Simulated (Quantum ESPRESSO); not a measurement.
# TePb (Fm-3m): potentials for phonons

Wanted: the same phonon run on TePb (Fm-3m) at several levels.

Method: DFT LDA, scalar-relativistic, plane waves, GBRV ultrasoft pseudopotentials, in Quantum ESPRESSO 7.5.

The experiments to compare with:

“Correlated local dipoles in PbTe” (2017, arxiv:1709.02863) reports for PbTe, rocksalt, by single-crystal x-ray diffraction (melt-grown single-crystal fragment, about 42 um across, 125 K): lattice constant a (cubic lattice constant a at 125 K) 6.4397 ± 0.0001 Å.

“Lattice Properties of PbX (X = S, Se, Te): Experimental Studies and ab initio Calculations Including Spin-Orbit Effects” (2008, arxiv:0808.3152) quotes from earlier work for PbTe, rock salt (bulk crystal, 5 K): infrared mode (TO at Gamma) 18 cm⁻¹ [soft, strongly anharmonic mode near a ferroelectric instability].

Most raw output is cut from this account.

## Step 1: The starting structure

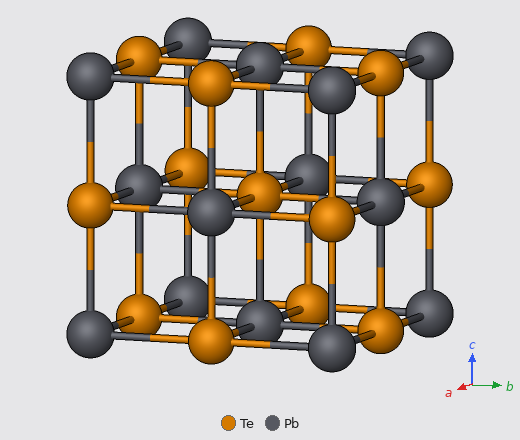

The cell as given, slightly off an axis (tellurium orange, lead dark grey). This picture shows the conventional cell, with its axes. Some periodic images of atoms are drawn too.

As a file:

```cif
data_structure
_symmetry_space_group_name_H-M 'Fm-3m'
_symmetry_Int_Tables_number 225
_cell_length_a 6.4620
_cell_length_b 6.4620
_cell_length_c 6.4620
_cell_angle_alpha 90.000
_cell_angle_beta 90.000
_cell_angle_gamma 90.000
_cell_volume 269.84
loop_
_atom_site_label
_atom_site_type_symbol
_atom_site_symmetry_multiplicity
_atom_site_Wyckoff_symbol
_atom_site_fract_x
_atom_site_fract_y
_atom_site_fract_z
_atom_site_occupancy
Te1 Te 4 b 0.50000 0.00000 0.00000 1
Pb1 Pb 4 a 0.00000 0.00000 0.00000 1
```

## Step 2: A first look

A cheap run with smearing and empty bands tells whether the crystal has a gap, which decides between fixed occupations and smearing later on.

Input file probe.in:

```
&control
   calculation = 'scf'
   prefix = 'x'
   outdir = './tmp'
   pseudo_dir = './pseudo'
   tprnfor = .true.
   tstress = .true.
   verbosity = 'high'
/
&system
   ibrav = 0
   nat = 2
   ntyp = 2
   ecutwfc = 40.0
   ecutrho = 240.0
   occupations = 'smearing'
   smearing = 'gaussian'
   degauss = 0.01
/
&electrons
   conv_thr = 1.0d-07
   mixing_beta = 0.7
   electron_maxstep = 100
/
ATOMIC_SPECIES
 Te    127.6000  Te.upf
 Pb    207.2000  Pb.upf
CELL_PARAMETERS angstrom
     0.000000000    3.231000000    3.231000000
     3.231000000    0.000000000    3.231000000
     3.231000000    3.231000000    0.000000000
ATOMIC_POSITIONS crystal
 Te     0.500000000   0.500000000   0.500000000
 Pb     0.000000000   0.000000000   0.000000000
K_POINTS automatic
 6 6 6 0 0 0
```

The run is started by

```sh
$ OMP_NUM_THREADS=1 mpirun -n 4 pw.x -nk 4 -in probe.in > probe.out
```

The job ended after 3.6 s (4 MPI ranks of Arm Neoverse V1, shared host).

Numbers from this step:

```
volume per atom   : 33.73 Å³
pressure          : -1.835 GPa
gap on the k-mesh : 0.6234 eV
```

A gap of 0.62 eV opens on this mesh, so the crystal is taken as an insulator; the start stands at -1.8 GPa.

## Step 3: Relaxation

The relaxation runs at a cutoff a fifth above that of the response, since stress converges more slowly with the basis than frequencies do. Forces and stress are brought to rest with tight thresholds.

Input file relax.in:

```
&control
   calculation = 'vc-relax'
   prefix = 'x'
   outdir = './tmp'
   pseudo_dir = './pseudo'
   tprnfor = .true.
   tstress = .true.
   forc_conv_thr = 2.0d-05
   etot_conv_thr = 1.0d-07
   nstep = 40
/
&system
   ibrav = 0
   nat = 2
   ntyp = 2
   ecutwfc = 48
   ecutrho = 288.0
   occupations = 'fixed'
   nbnd = 12
/
&electrons
   conv_thr = 1.0d-11
   mixing_beta = 0.7
   electron_maxstep = 100
/
&ions
/
&cell
   press_conv_thr = 0.2
/
ATOMIC_SPECIES
 Te    127.6000  Te.upf
 Pb    207.2000  Pb.upf
CELL_PARAMETERS angstrom
     0.000000000    3.231000000    3.231000000
     3.231000000    0.000000000    3.231000000
     3.231000000    3.231000000    0.000000000
ATOMIC_POSITIONS crystal
 Te     0.500000000   0.500000000   0.500000000
 Pb     0.000000000   0.000000000   0.000000000
K_POINTS automatic
 6 6 6 0 0 0
```

The run is started by

```sh
$ OMP_NUM_THREADS=1 mpirun -n 4 pw.x -nk 4 -in relax.in > relax.out
```

The job ended after 38 s (4 MPI ranks; 2.5 min of CPU time).

Step by step:

| step | energy less that of the first step (eV) | largest force (eV/Å) | pressure (GPa) | volume (Å³) |
| --- | --- | --- | --- | --- |
| 1 | 0.0000 | 0.0000 | -1.87 | 67.46 |
| 2 | -0.0066 | 0.0000 | -1.47 | 66.82 |
| 3 | -0.0134 | 0.0000 | -0.83 | 65.87 |
| 4 | -0.0162 | 0.0000 | 0.05 | 64.67 |
| 5 | -0.0163 | 0.0000 | 0.00 | 64.74 |
| 6 | -0.0163 | 0.0000 | 0.00 | 64.74 |
| 7 | -0.0157 | 0.0000 | -0.01 | 64.74 |

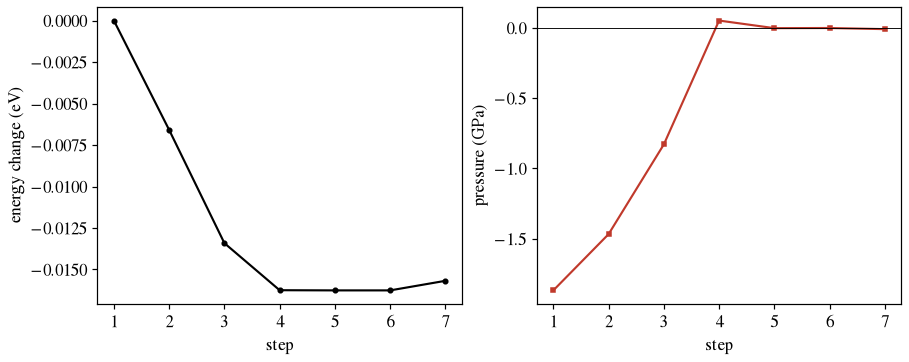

Energy and pressure along the relaxation.

| conventional cell, symmetrised | before | after | change |
| --- | --- | --- | --- |
| a (Å) | 6.462 | 6.374 | -1.4 % |
| b (Å) | 6.462 | 6.374 | -1.4 % |
| c (Å) | 6.462 | 6.374 | -1.4 % |
| volume (Å³/atom) | 33.73 | 32.37 | -4.0 % |

The relaxed structure:

```cif
data_structure
_symmetry_space_group_name_H-M 'P 1'
_symmetry_Int_Tables_number 1
_cell_length_a 4.5070
_cell_length_b 4.5070
_cell_length_c 4.5070
_cell_angle_alpha 60.000
_cell_angle_beta 60.000
_cell_angle_gamma 60.000
_cell_volume 64.74
loop_
_atom_site_label
_atom_site_type_symbol
_atom_site_fract_x
_atom_site_fract_y
_atom_site_fract_z
_atom_site_occupancy
Te1 Te 0.50000 0.50000 0.50000 1
Pb2 Pb 0.00000 0.00000 0.00000 1
```

The last row of the table of steps is pw.x's closing run on a basis chosen anew for the final cell, so its energy can jump.

Read from the output:

| Item | Value |
| --- | --- |
| volume per atom | 32.37 Å³ |
| pressure | -0.009 GPa |
| gap on the k-mesh | 0.5301 eV |

The volume changes by -4.0 % from the cell with which this run began.

## Step 4: Self-consistent run for the response

The response is built on this ground state, so it is converged far tighter than an energy would need. With a gap, occupations are fixed, which also allows the response to an electric field.

Input file scf.in:

```
&control
   calculation = 'scf'
   prefix = 'x'
   outdir = './tmp'
   pseudo_dir = './pseudo'
   tprnfor = .true.
   tstress = .true.
/
&system
   ibrav = 0
   nat = 2
   ntyp = 2
   ecutwfc = 40.0
   ecutrho = 240.0
   occupations = 'fixed'
   nbnd = 12
/
&electrons
   conv_thr = 1.0d-12
   mixing_beta = 0.7
   electron_maxstep = 100
/
ATOMIC_SPECIES
 Te    127.6000  Te.upf
 Pb    207.2000  Pb.upf
CELL_PARAMETERS angstrom
     0.000000000    3.186938433    3.186938433
     3.186938433    0.000000000    3.186938433
     3.186938433    3.186938433    0.000000000
ATOMIC_POSITIONS crystal
 Te     0.500000000   0.500000000   0.500000000
 Pb     0.000000000   0.000000000   0.000000000
K_POINTS automatic
 6 6 6 0 0 0
```

The run is started by

```sh
$ OMP_NUM_THREADS=1 mpirun -n 4 pw.x -nk 4 -in scf.in > scf.out
```

Wall time 6.8 s (4 MPI ranks).

This step gave:

- pressure: 0.02 GPa

The cell stands at 0.02 GPa, close enough for phonons.

## Step 5: Zone-centre response

At q = 0 one unit cell holds all displacements; symmetry groups them into irreducible representations that are solved one by one. The response to a field gives ε∞ and the Born charges, which polar modes need.

Input file ph.in:

```
phonons
&inputph
   prefix = 'x'
   outdir = './tmp'
   fildyn = 'g.dyn'
   tr2_ph = 1.0d-18
   epsil = .true.
/
0.000000000000 0.000000000000 0.000000000000
```

The run is started by

```sh
$ OMP_NUM_THREADS=1 mpirun -n 4 ph.x -nk 4 -in ph.in > ph.out
```

Wall time 75 s (4 MPI ranks); 5 min of CPU time.

Numbers from this step:

| Property | Result |
| --- | --- |
| miss of the charge sum rule | 0.06876 e |
| largest acoustic frequency at the zone centre before the sum rule | -4.73 cm⁻¹ |
| highest optical zone-centre mode (no LO-TO term) | 32.95 cm⁻¹ |
| lowest optical zone-centre mode | 32.95 cm⁻¹ |
| mean high-frequency dielectric constant | 39.41 |
| largest Born charge in size (third of the trace) | 5.730 e |

Born charge (rows field, columns displacement), before the sum rule (e), principal values of the symmetric part by kind of site:

| atom | atoms with these values | low | middle | high | mean |
| --- | --- | --- | --- | --- | --- |
| Te1 | 1 | -5.73 | -5.73 | -5.73 | -5.73 |
| Pb2 | 1 | 5.66 | 5.66 | 5.66 | 5.66 |

In full for Pb2:

```
5.66 0.00 0.00
0.00 5.66 0.00
0.00 0.00 5.66
```

High-frequency dielectric tensor:

```
39.41  0.00  0.00
 0.00 39.41  0.00
 0.00  0.00 39.41
```

The acoustic modes at Γ come out as far as 4.7 cm⁻¹ from zero, where they should vanish, a small numerical error; the Born charges miss their sum rule by 0.069 e, too much: mesh or cutoff is short for the field response.

## Step 6: Zone-centre analysis

A rigid shift of the crystal must cost nothing, but grids and finite bases break this; the acoustic sum rule is imposed before the matrix is diagonalised again. With Born charges the intensities follow, and the static dielectric tensor.

Input file dynmat.in:

```
&input
   fildyn = 'g.dyn'
   asr = 'simple'
   fileig = 'dynmat.eig'
   lperm = .true.
/
```

The run is started by

```sh
$ dynmat.x -in dynmat.in > dynmat.out
```

The job ended after 0.45 s (1 thread).

This step gave:

```
highest optical zone-centre mode (no LO-TO term) : 33.27 cm⁻¹
lowest optical zone-centre mode                  : 33.27 cm⁻¹
mean static dielectric constant                  : 321.4
```

Unit eigenvectors of the mass-weighted matrix after the sum rule; no LO-TO term. The modes at Γ (shares of kinetic energy by element, %):

| mode | frequency (cm⁻¹) | symmetry | Te % | Pb % |
| --- | --- | --- | --- | --- |
| 1 | 0.0 | acoustic | 38 | 62 |
| 2 | 0.0 | acoustic | 38 | 62 |
| 3 | 0.0 | acoustic | 38 | 62 |
| 4 | 33.3 | T1u | 62 | 38 |
| 5 | 33.3 | T1u | 62 | 38 |
| 6 | 33.3 | T1u | 62 | 38 |

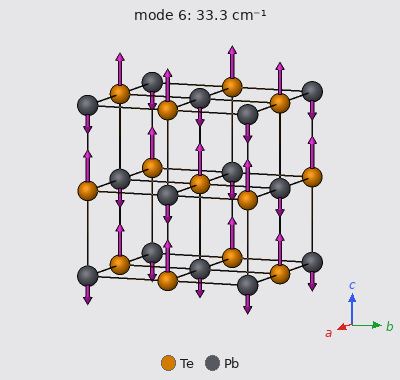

Displacement patterns of mode 6 at Γ; arrows are exaggerated. Some periodic images of atoms are drawn too.

Degenerate modes summed, no LO-TO term. Lines of the infrared spectrum (strongest = 100):

| position (cm⁻¹) | lines merged | label | IR intensity, relative |
| --- | --- | --- | --- |
| 33 | 3 | T1u | 100 |

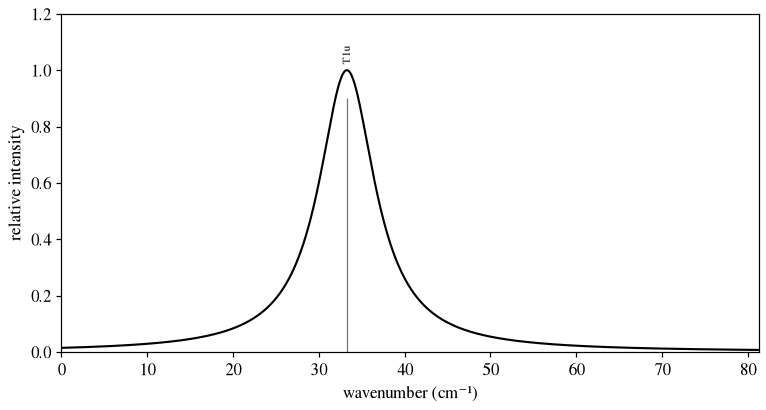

The infrared spectrum, broadened with Lorentzians of width 8 cm⁻¹; bars mark the lines.

Static dielectric tensor (ions relaxed, fixed cell):

```
321.4   0.0   0.0
  0.0 321.4   0.0
  0.0   0.0 321.4
```

The rule also moves an optical mode by 0.3 cm⁻¹.

## Step 7: Modes along a direction of q (1 0 0)

A longitudinal polar mode sets up a macroscopic field that stiffens it; the term hangs on the direction from which q goes to zero.

Input file dynmat.in:

```
&input
   fildyn = 'g.dyn'
   asr = 'simple'
   fileig = 'dynmat.eig'
   q(1) = 1.0
   q(2) = 0.0
   q(3) = 0.0
/
```

The run is started by

```sh
$ dynmat.x -in dynmat.in > dynmat.out
```

Wall time 0.45 s (1 thread).

This step gave:

* highest mode moved by the LO-TO term: 95.03 cm⁻¹

Zone-centre frequencies as printed; negative means imaginary. Modes:

| mode | frequency (cm⁻¹) |
| --- | --- |
| 1 | 0 |
| 2 | 0 |
| 3 | 0 |
| 4 | 33.27 |
| 5 | 33.27 |
| 6 | 95.03 |

The field moves one mode, from 33 to 95 cm⁻¹; the others stay.

## Step 8: Relaxing the cell and atoms, LDA, JTH PAW

Each level has its own equilibrium cell, and frequencies belong to that cell.

The potential files change with the level, under the same file names as before.

This step: DFT LDA, scalar-relativistic, plane waves, JTH PAW pseudopotentials (Quantum ESPRESSO 7.5).

relax.in: that of step 3 with these lines changed.

```diff
@@ -16,3 +16,3 @@
    ecutwfc = 48
-   ecutrho = 288.0
+   ecutrho = 240.0
    occupations = 'fixed'
@@ -34,5 +34,5 @@
 CELL_PARAMETERS angstrom
-     0.000000000    3.231000000    3.231000000
-     3.231000000    0.000000000    3.231000000
-     3.231000000    3.231000000    0.000000000
+     0.000000000    3.186938433    3.186938433
+     3.186938433    0.000000000    3.186938433
+     3.186938433    3.186938433    0.000000000
 ATOMIC_POSITIONS crystal
@@ -41,2 +41,2 @@
 K_POINTS automatic
- 6 6 6 0 0 0
+ 8 8 8 0 0 0
```

The run is started by

```sh
$ OMP_NUM_THREADS=1 mpirun -n 4 pw.x -nk 4 -in relax.in > relax.out
```

The job ended after 34 s (4 MPI ranks; 2.3 min of CPU time).

Little changed from the start: no atom moved by 0.005 Å and no cell edge by 0.1 %.

Read from the output:

```yaml
volume_per_atom: 32.38 Å³
pressure: 0.01200 GPa
gap_on_the_k_mesh: 0.5388 eV
```

## Step 9: Ground state, LDA, JTH PAW

scf.in: that of step 4 with these lines changed.

```diff
@@ -13,3 +13,3 @@
    ecutwfc = 40.0
-   ecutrho = 240.0
+   ecutrho = 200.0
    occupations = 'fixed'
@@ -26,5 +26,5 @@
 CELL_PARAMETERS angstrom
-     0.000000000    3.186938433    3.186938433
-     3.186938433    0.000000000    3.186938433
-     3.186938433    3.186938433    0.000000000
+     0.000000000    3.187203891    3.187203891
+     3.187203891    0.000000000    3.187203891
+     3.187203891    3.187203891    0.000000000
 ATOMIC_POSITIONS crystal
```

The run is started by

```sh
$ OMP_NUM_THREADS=1 mpirun -n 4 pw.x -nk 4 -in scf.in > scf.out
```

Run time: 6 s. Hardware: 4 MPI ranks.

Read from the output:

| Item | Value |
| --- | --- |
| pressure | -0.09900 GPa |
| gap on the k-mesh | 0.5386 eV |

## Step 10: Linear response at Γ, LDA, JTH PAW

It starts from a fresh copy of the ground state of step 9.

ph.in is that of step 5.

The run is started by

```sh
$ OMP_NUM_THREADS=1 mpirun -n 4 ph.x -nk 4 -in ph.in > ph.out
```

The job ended after 70 s (4 MPI ranks; 4.7 min of CPU time).

This step gave:

| Item | Value |
| --- | --- |
| miss of the charge sum rule | 0.08606 e |
| largest acoustic frequency at the zone centre before the sum rule | -0.65 cm⁻¹ |
| highest optical zone-centre mode (no LO-TO term) | 33.17 cm⁻¹ |
| lowest optical zone-centre mode | 33.17 cm⁻¹ |
| mean high-frequency dielectric constant | 38.58 |
| largest Born charge in size (third of the trace) | 5.729 e |

Born charge (rows field, columns displacement), before the sum rule (e), principal values of the symmetric part by kind of site:

| atom | atoms with these values | low | middle | high | mean |
| --- | --- | --- | --- | --- | --- |
| Te1 | 1 | -5.73 | -5.73 | -5.73 | -5.73 |
| Pb2 | 1 | 5.64 | 5.64 | 5.64 | 5.64 |

In full for Pb2:

```
5.64 0.00 0.00
0.00 5.64 0.00
0.00 0.00 5.64
```

The acoustic modes at Γ come out as far as 0.7 cm⁻¹ from zero, where they should vanish, a small numerical error; the Born charges miss their sum rule by 0.086 e, too much: mesh or cutoff is short for the field response.

## Step 11: Zone-centre analysis, LDA, JTH PAW

Input file dynmat.in:

```
&input
   fildyn = 'g.dyn'
   asr = 'simple'
   fileig = 'dynmat.eig'
   lperm = .true.
/
```

The run is started by

```sh
$ dynmat.x -in dynmat.in > dynmat.out
```

It took 0.45 s on 1 thread.

This step gave:

```
mean static dielectric constant : 321.3
```

Unit eigenvectors of the mass-weighted matrix after the sum rule; no LO-TO term. The modes at Γ (shares of kinetic energy by element, %):

| mode | frequency (cm⁻¹) | symmetry | Te % | Pb % |
| --- | --- | --- | --- | --- |
| 1 | 0.0 | acoustic | 38 | 62 |
| 2 | 0.0 | acoustic | 38 | 62 |
| 3 | 0.0 | acoustic | 38 | 62 |
| 4 | 33.2 | T1u | 62 | 38 |
| 5 | 33.2 | T1u | 62 | 38 |
| 6 | 33.2 | T1u | 62 | 38 |

With LDA and JTH PAW the highest optical mode lies at 33 cm⁻¹, -0.3 % from the first level, in a cell of the same volume.

## Step 12: Modes along a direction of q (0 0 1)

Input file dynmat.in:

```
&input
   fildyn = 'g.dyn'
   asr = 'simple'
   fileig = 'dynmat.eig'
   q(1) = 0.0
   q(2) = 0.0
   q(3) = 1.0
/
```

The run is started by

```sh
$ dynmat.x -in dynmat.in > dynmat.out
```

Wall time 0.45 s (1 thread).

This step gave:

* highest mode moved by the LO-TO term: 95.72 cm⁻¹

Zone-centre frequencies as printed; negative means imaginary. Modes:

| mode | frequency (cm⁻¹) |
| --- | --- |
| 1 | 0 |
| 2 | 0 |
| 3 | 0 |
| 4 | 33.17 |
| 5 | 33.17 |
| 6 | 95.72 |

The field moves one mode, from 33 to 96 cm⁻¹; the others stay.

## Step 13: All levels side by side

Simple sum rule. Levels:

| functional | potentials | ecutwfc (Ry) | k mesh | volume (Å³/atom) | pressure (GPa) | gap (eV) | optical mode 1 (cm⁻¹) | optical mode 2 (cm⁻¹) | optical mode 3 (cm⁻¹) | mean ε∞ | CPU time (s) |
| --- | --- | --- | --- | --- | --- | --- | --- | --- | --- | --- | --- |
| LDA | GBRV ultrasoft | 40 | 6x6x6 | 32.37 | 0.02 | 0.53 | 33.27 | 33.27 | 33.27 | 39.41 | 326.5 |
| LDA | JTH PAW | 40 | 6x6x6 | 32.38 | -0.1 | 0.539 | 33.17 | 33.17 | 33.17 | 38.58 | 303.5 |

## Step 14: Results

* space group after relaxation: Fm-3m
* volume per atom: 32.4 Å³
* gap on the k-mesh: 0.530 eV
* highest optical zone-centre mode (no LO-TO term): 33.3 cm⁻¹
* highest mode moved by the LO-TO term (probably not converged in the k mesh): 95.0 cm⁻¹
* mean high-frequency dielectric constant (probably not converged in the k mesh): 39.4
* largest Born charge in size (third of the trace) (probably not converged in the k mesh): 5.73 e
* mean static dielectric constant (probably not converged in the k mesh): 321.4
* imaginary optical modes at the zone centre, first level (no q mesh in this session): none
* highest listed optical mode, LDA with GBRV ultrasoft: 33.27 cm⁻¹
* highest listed optical mode, LDA with JTH PAW: 33.17 cm⁻¹

In words: Counted from their means, the levels span 0.0 % in volume and 0.3 % in the highest listed mode, with one functional throughout. Left out of this account: PBE with GBRV ultrasoft, since it is gradient-corrected and no frozen-mode check or second program bears its response out. What is said of the levels holds for those shown. At the LDA level the optical modes of TePb (Fm-3m) at the zone centre (no LO-TO term) lie at 33 cm⁻¹. Along the directions run, the highest mode that the macroscopic field moves lies at 95 cm⁻¹. Lattice motion raises the mean dielectric constant from 39.41 to 321.4. The Born charges miss their sum rule by 0.069 e, a sign that the k mesh or the cutoff is short for the field response. ε∞, the Born charges and what follows from them are probably not converged in the k mesh. The Lyddane-Sachs-Teller relation holds: (ωLO/ωTO)² is 8.16 and ε₀/ε∞ is 8.16. These are harmonic frequencies at zero temperature: anharmonic shifts and linewidths and thermal expansion are left out. Spin-orbit coupling is left out, which can matter for the heavy elements here. The LDA runs differ in the fit of the correlation energy, Perdew-Zunger in some and Perdew-Wang in others.

Computed beside measured:

```
                         quantity  measured  LDA GBRV ultrasoft, Quantum ESPRESSO  LDA JTH, Quantum ESPRESSO
           lattice constant a (Å)    6.4397                        6.374 (-1.0 %)             6.374 (-1.0 %)
infrared mode, TO at Gamma (cm⁻¹)        18                          33 (+85.0 %)               33 (+84.4 %)
```

Measured values from arxiv:1709.02863 (2017) and arxiv:0808.3152 (2008).

**Verdict.** The lattice constant a is off by -1.0 % at LDA GBRV ultrasoft, Quantum ESPRESSO: fair agreement. The infrared mode is off by +85.0 % at LDA GBRV ultrasoft, Quantum ESPRESSO: a clear miss. The grades are ours: good and fair within 0.7 and 1.5 % for the lattice constant a and 3 and 7 % for the infrared mode. For lattice constants and infrared mode the calculation has a static lattice, without zero-point motion or thermal expansion (measured at up to 125 K). Limits of convergence are named above.

[Host names and launcher messages were left out of these logs when they were recorded.]

[Logs are printed without paths, hosts, clocks, repeated set-up lines and the standing remarks that a program may print on its own settings, such as how far it seeks lower states.]

[Hosts, paths, dates, database ids (printed as entryN), source tags and the programs' standing remarks are cut or masked in the printed files.]
